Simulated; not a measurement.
# Si: rattled cells

This session takes Si and sets out to see what random moves of the atoms cost.

Method: DFT LDA, scalar-relativistic, plane waves, PAW.

2 further runs of the same task are left out: 2 set aside as unsound or not needed. Runs told in other sessions of the task aren't counted.

## 1. Starting point

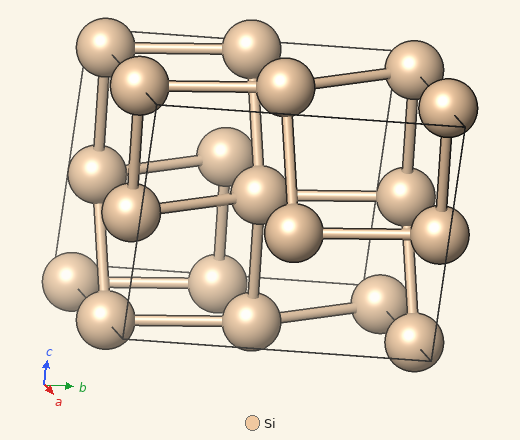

The starting structure, seen slightly off an axis (silicon light orange). Atoms on the faces are drawn again on the opposite ones.

Coordinates:

```
CELL_PARAMETERS angstrom
0.00000 0.00000 -5.22120
4.76483 0.00000 -2.61060
0.00000 -4.76483 -2.61060
ATOMIC_POSITIONS crystal
Si 0.37500 0.00000 0.50000
Si 0.87500 0.00000 0.50000
Si 0.12500 0.50000 0.00000
Si 0.62500 0.50000 0.00000
Si 0.50000 0.50000 0.50000
Si 0.00000 0.50000 0.50000
Si 0.25000 0.00000 0.00000
Si 0.75000 0.00000 0.00000
```

It goes back to an entry of the Materials Project, which need not be the stable form.

It is built from the cell relaxed beforehand with the same method (14.82 Å³/atom).

## 2. The undisturbed cell

File input.yaml:

```yaml
crystal:
  lattice:
    - [0.0, 0.0, -5.2211969432]
    - [4.7648309027, 0.0, -2.6105984716]
    - [0.0, -4.7648309027, -2.6105984716]
  atoms:
    - { symbol: Si, position: [0.375, 0.0, 0.5] }
    - { symbol: Si, position: [0.875, 0.0, 0.5] }
    - { symbol: Si, position: [0.125, 0.5, 0.0] }
    - { symbol: Si, position: [0.625, 0.5, 0.0] }
    - { symbol: Si, position: [0.5, 0.5, 0.5] }
    - { symbol: Si, position: [0.0, 0.5, 0.5] }
    - { symbol: Si, position: [0.25, 0.0, 1.0] }
    - { symbol: Si, position: [0.75, 0.0, 1.0] }
basis:
  ecutwfc: 420
kpoints:
  mp_grid: { grid: [14, 14, 14] }
hamiltonian:
  xc: lda
scf:
  occupations: { method: gaussian, width: 0.15 }
output:
  forces: true
  stress: true
  eigenvalues: true
  write_density: true
  write_potential: true
  elf: true
  volumetric_format: npy
```

Run with:

```console
> dft run input.yaml --threads 2 --pin off --max-ram 5120MiB --backend cpu --events-out ev --progress --plain --runs-dir out
```

The program printed (excerpt; [...] marks lines left out):

```text
Warning: RAYON_NUM_THREADS=2 ignored (pool sized by the plan → 2); use --threads N
[...]
Pseudopotentials: kind: paw
Pseudopotential: Si, paw, valence charge 4, recommended cutoff 420 eV (normal), Si.paw
Functional definition: SPW92
[...]
Crystal: 8 atoms, lattice volume = 118.540 Å³
Basis set: ecut = 420 eV, 2353 PW (Γ)
Bands: 24, of which v1, the nominal top of the filled ones, is band 16 counted from 1 (15 counted from 0)
Symmetry: 64 space group operations
Space group: I41/amd (ITA 141), of the structure as read, at distance tolerance 4.9e-5 Å
k-points: 244 of 2744
[...]
SCF iter   1: F=—  HF=-4867.546663 eV  |F-HF|=—  |Δ(HF+E_count)|=         —  Δρ=4.86e-3  dr2=2.28e-2  ethr=1.77e-3  ⟨swp⟩=8.0  Hψ=34383  notcnv=0
[...]
SCF iter   6: F=-4867.537425 eV  HF=-4867.537425 eV  |F-HF|=7.55e-11  |Δ(HF+E_count)|=   7.19e-9  Δρ=5.52e-7  dr2=2.32e-10  ethr=1.83e-10  ⟨swp⟩=10.0  Hψ=38536  notcnv=0
[...]
SCF converged after 6 iterations
Free energy (F): -4867.537425 eV
[...]
E sigma→0 (E₀):  -4867.520619 eV
Entropy (-TS):   -0.033613 eV (-4.202 meV/atom)
Fermi energy:    9.850614 eV
[...]
--- Forces (eV/Å), atoms counted from 1 ---
  atom   1  Si    -0.00000000     0.00000000    -0.00000000
  atom   2  Si     0.00000000     0.00000000    -0.00000000
  atom   3  Si     0.00000000     0.00000000    -0.00000000
  atom   4  Si    -0.00000000     0.00000000    -0.00000000
  atom   5  Si    -0.00000000     0.00000000     0.00000000
  atom   6  Si    -0.00000000    -0.00000000     0.00000000
  atom   7  Si    -0.00000000    -0.00000000     0.00000000
  atom   8  Si     0.00000000     0.00000000     0.00000000
[...]
--- Stress (GPa, compression-positive) ---
       -0.000949       0.000000       0.000000
        0.000000      -0.000949      -0.000000
        0.000000       0.000000      -0.125998
  P = ⅓ Tr σ = -0.0426 GPa (-0.426 kbar)
--- Band table (eV; the first three rows and the last of 244) ---
  k-point 0: bands = ["-4.0928", "1.4315", "1.4315", "2.9372", "2.9372", "3.6754", "3.6754", "3.6754", "3.6754", "4.6472", "4.6472", "4.6472", "4.6472", "7.2812", "7.2812", "7.7494", "11.3291", "14.0504", "14.0504", "14.0504", "14.0504", "15.8883", "15.8883", "15.9877"]
[...]
```

It took 24 s on 2 threads of Oxide Virtual Turin-like (Zen 5), shared host; peak memory 0.76 GiB.

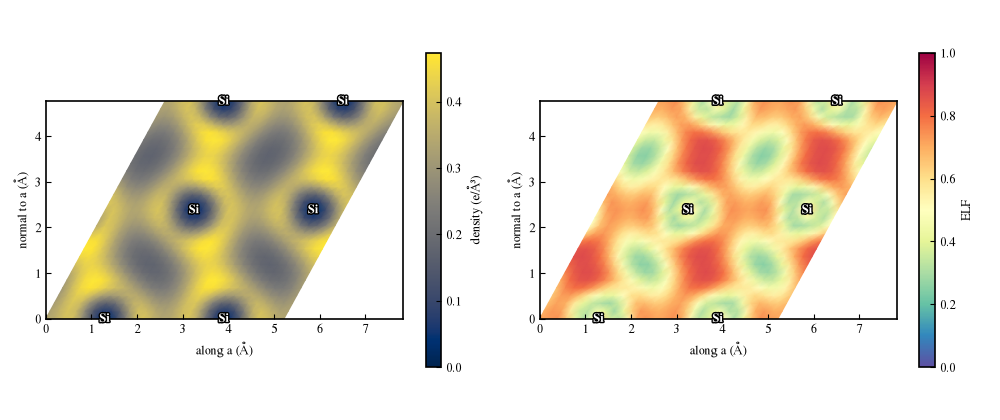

Density (left) and ELF (right) in a lattice plane of the grid's cell (edges 5.22 and 5.43 Å, at 0.000 of the third edge), which holds Si. Only atoms in the plane are labelled. Both are smooth fields of the valence electrons: close to the nuclei they are not physical.

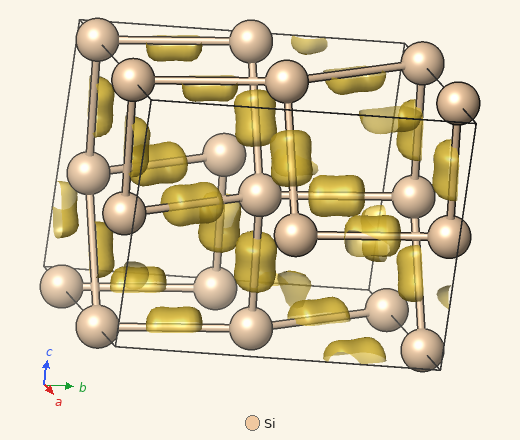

Surface of ELF = 0.81, drawn in one cell.

The highest ELF values outside the cores: 0.87 on the Si–Si line, 1.1 Å from Si.

The cell is repeated 4 times, 8 atoms in all. Reference values: F = -4867.5374 eV; pressure -0.04 GPa; largest force 0.000 eV/Å; gap on the mesh none (metal).

## 3. The scan: rattled cells

All atoms are moved at random with no net shift, in some cells together with a random strain.

## 4. Point rms move = 0.422 Å

File input.yaml:

```yaml
crystal:
  lattice:
    - [-0.106319578, -0.141239783, -5.3551293358]
    - [4.8468588384, 0.0697892269, -2.5805381017]
    - [-0.1935689075, -4.8830363029, -2.8064591896]
  atoms:
    - { symbol: Si, position: [0.3424744245, 0.0089716114, 0.5152449503] }
    - { symbol: Si, position: [0.9316499813, -0.0320967486, 0.4666487307] }
    - { symbol: Si, position: [0.0333813826, 0.5360704628, -0.028229877] }
    - { symbol: Si, position: [0.6227728214, 0.5630098275, 0.0311265026] }
    - { symbol: Si, position: [0.4401558172, 0.5753428003, 0.517512928] }
    - { symbol: Si, position: [-0.0159712712, 0.4793507258, 0.4686389755] }
    - { symbol: Si, position: [0.3964804533, -0.034988525, 0.9687857196] }
    - { symbol: Si, position: [0.7490563909, -0.0956601543, 1.0602720703] }
basis:
  ecutwfc: 420
kpoints:
  mp_grid: { grid: [14, 14, 14] }
hamiltonian:
  xc: lda
scf:
  occupations: { method: gaussian, width: 0.15 }
output:
  forces: true
  stress: true
  eigenvalues: true
```

Run with:

```console
> dft run input.yaml --threads 2 --pin off --max-ram 5120MiB --backend cpu --events-out ev --progress --plain --runs-dir out
```

The program printed (excerpt; [...] marks lines left out):

```text
Warning: RAYON_NUM_THREADS=2 ignored (pool sized by the plan → 2); use --threads N
[...]
[... 3 set-up lines as earlier in the session ...]
[...]
Crystal: 8 atoms, lattice volume = 126.038 Å³
Basis set: ecut = 420 eV, 2457 PW (Γ)
Bands: 24, of which v1, the nominal top of the filled ones, is band 16 counted from 1 (15 counted from 0)
Symmetry: 1 space group operations
Space group: P1 (ITA 1), of the structure as read, at distance tolerance 5.0e-5 Å
k-points: 1376 of 2744 (time reversal used)
[...]
SCF iter   1: F=—  HF=-4861.240200 eV  |F-HF|=—  |Δ(HF+E_count)|=         —  Δρ=5.37e-3  dr2=4.10e-2  ethr=1.77e-3  ⟨swp⟩=7.2  Hψ=201870  notcnv=0
[...]
SCF iter   7: F=-4861.226006 eV  HF=-4861.226006 eV  |F-HF|=3.76e-9  |Δ(HF+E_count)|=   6.63e-8  Δρ=1.64e-6  dr2=6.39e-9  ethr=3.13e-10  ⟨swp⟩=9.4  Hψ=157941  notcnv=0
[...]
SCF converged after 7 iterations
Free energy (F): -4861.226006 eV
[...]
E sigma→0 (E₀):  -4861.208237 eV
Entropy (-TS):   -0.035539 eV (-4.442 meV/atom)
Fermi energy:    8.936687 eV
[...]
--- Forces (eV/Å), atoms counted from 1 ---
  atom   1  Si     2.34870699    -1.25506058    -0.83186251
  atom   2  Si     0.14658639     0.13780481     0.49308584
  atom   3  Si   -11.09016998     2.37180860    -8.31528182
  atom   4  Si    -4.87890501    -0.66542712     5.83343409
  atom   5  Si    -2.45620931    -0.48053300     0.22472441
  atom   6  Si     0.16577986    -0.05068085     0.18511829
  atom   7  Si     5.45930884     1.80412492     5.03424126
  atom   8  Si    10.30490802    -1.86203195    -2.62345629
[...]
--- Stress (GPa, compression-positive) ---
       36.586933      -5.313562       5.711590
       -5.313562       0.919512      -1.297522
        5.711590      -1.297522      23.825950
  P = ⅓ Tr σ = 20.4441 GPa (204.441 kbar)
--- Band table (eV; the first three rows and the last of 1376) ---
[... band rows left out ...]
[...]
```

It took 2.3 min on 2 threads of Oxide Virtual Turin-like (Zen 5), shared host; peak memory 3.2 GiB.

## 5. Point rms move = 0.353 Å

File input.yaml:

```yaml
crystal:
  lattice:
    - [0.0, 0.0, -5.2211969432]
    - [4.7648309027, 0.0, -2.6105984716]
    - [0.0, -4.7648309027, -2.6105984716]
  atoms:
    - { symbol: Si, position: [0.381086372, -0.0236712043, 0.5812553451] }
    - { symbol: Si, position: [0.9125167565, -0.0516620495, 0.4440472893] }
    - { symbol: Si, position: [0.0742555556, 0.530125372, 0.0126654958] }
    - { symbol: Si, position: [0.6681036849, 0.5012823289, 0.0382278463] }
    - { symbol: Si, position: [0.4541607423, 0.5758188676, 0.5030471599] }
    - { symbol: Si, position: [0.02208373, 0.4786229757, 0.5184670642] }
    - { symbol: Si, position: [0.2445981001, -0.0286928258, 0.9126204369] }
    - { symbol: Si, position: [0.7431950586, 0.0181765353, 0.9896693624] }
basis:
  ecutwfc: 420
kpoints:
  mp_grid: { grid: [14, 14, 14] }
hamiltonian:
  xc: lda
scf:
  occupations: { method: gaussian, width: 0.15 }
output:
  forces: true
  stress: true
  eigenvalues: true
```

Run with:

```console
> dft run input.yaml --threads 2 --pin off --max-ram 5120MiB --backend cpu --events-out ev --progress --plain --runs-dir out
```

The program printed (excerpt; [...] marks lines left out):

```text
Warning: RAYON_NUM_THREADS=2 ignored (pool sized by the plan → 2); use --threads N
[...]
[... 3 set-up lines as earlier in the session ...]
[...]
Crystal: 8 atoms, lattice volume = 118.540 Å³
Basis set: ecut = 420 eV, 2353 PW (Γ)
Bands: 24, of which v1, the nominal top of the filled ones, is band 16 counted from 1 (15 counted from 0)
[... 1 set-up line as earlier in the session ...]
Space group: P1 (ITA 1), of the structure as read, at distance tolerance 4.9e-5 Å
k-points: 1376 of 2744 (time reversal used)
[...]
SCF iter   1: F=—  HF=-4857.795677 eV  |F-HF|=—  |Δ(HF+E_count)|=         —  Δρ=5.62e-3  dr2=3.95e-2  ethr=1.77e-3  ⟨swp⟩=7.1  Hψ=200421  notcnv=0
[...]
SCF iter   7: F=-4857.782290 eV  HF=-4857.782290 eV  |F-HF|=2.38e-9  |Δ(HF+E_count)|=   3.80e-8  Δρ=1.43e-6  dr2=4.29e-9  ethr=3.13e-10  ⟨swp⟩=9.1  Hψ=156620  notcnv=0
[...]
SCF converged after 7 iterations
Free energy (F): -4857.782290 eV
[...]
E sigma→0 (E₀):  -4857.764860 eV
Entropy (-TS):   -0.034858 eV (-4.357 meV/atom)
Fermi energy:    9.756946 eV
[...]
--- Forces (eV/Å), atoms counted from 1 ---
  atom   1  Si     3.44342804    31.61863338     2.07301908
  atom   2  Si     1.35030688    -0.19370352    -0.61896378
  atom   3  Si    -0.92596679     0.11384480    -3.20747783
  atom   4  Si    -0.29411744     1.46393172     3.27392589
  atom   5  Si    -2.91002674    -0.95704321     0.78902701
  atom   6  Si    -0.85724761     0.37753480     0.75251900
  atom   7  Si    -0.61767505   -32.57315516    -4.31020816
  atom   8  Si     0.81130319     0.14994905     1.24816067
[...]
--- Stress (GPa, compression-positive) ---
        8.502349      -0.852175      -3.159297
       -0.852175      66.323726       4.460254
       -3.159297       4.460254      12.149786
  P = ⅓ Tr σ = 28.9920 GPa (289.920 kbar)
--- Band table (eV; the first three rows and the last of 1376) ---
[... band rows left out ...]
[...]
```

Run time: 2.9 min. Hardware: 2 threads of Oxide Virtual Turin-like (Zen 5), shared host; peak memory 3.1 GiB.

## 6. All points together

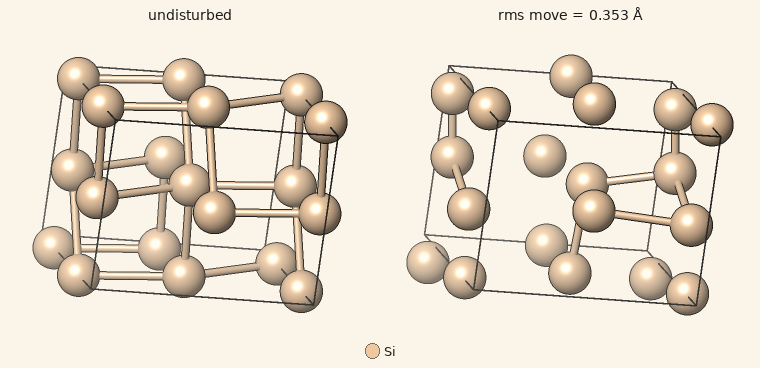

The undisturbed cell and the costliest point of the scan, at one scale, with neighbouring cells.

The scan, with free energies counted from the undisturbed cell:

| rms move (Å) | ΔE (meV/atom) | largest force (eV/Å) | shortest distance (Å) | pressure (GPa) |
| --- | --- | --- | --- | --- |
| 0.000 | 0.0 | 0.00 | 2.47 | 0.0 |
| 0.353 | 1219.4 | 32.86 | 1.58 | 29.0 |
| 0.422 | 788.9 | 14.06 | 1.86 | 20.4 |

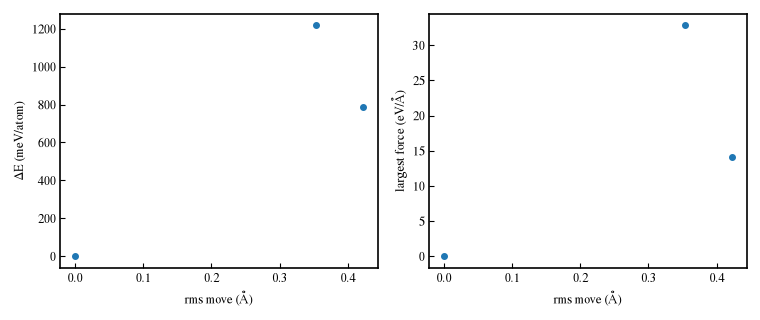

ΔE and largest force along the scan.

## 7. Results

| quantity | value |
| --- | --- |
| costliest cell | 1219.4 meV/atom at an rms move of 0.353 Å |

The cost runs from 788.9 to 1219.4 meV/atom. Energy over the square of the rms move lies between 4.4 and 9.8 eV/Å² per atom; a harmonic solid under isotropic random moves would keep it roughly constant, while strain and close contacts change it. Where forces pass 15 eV/Å atoms stand far too close, the PAW spheres overlap strongly and those numbers are rough.
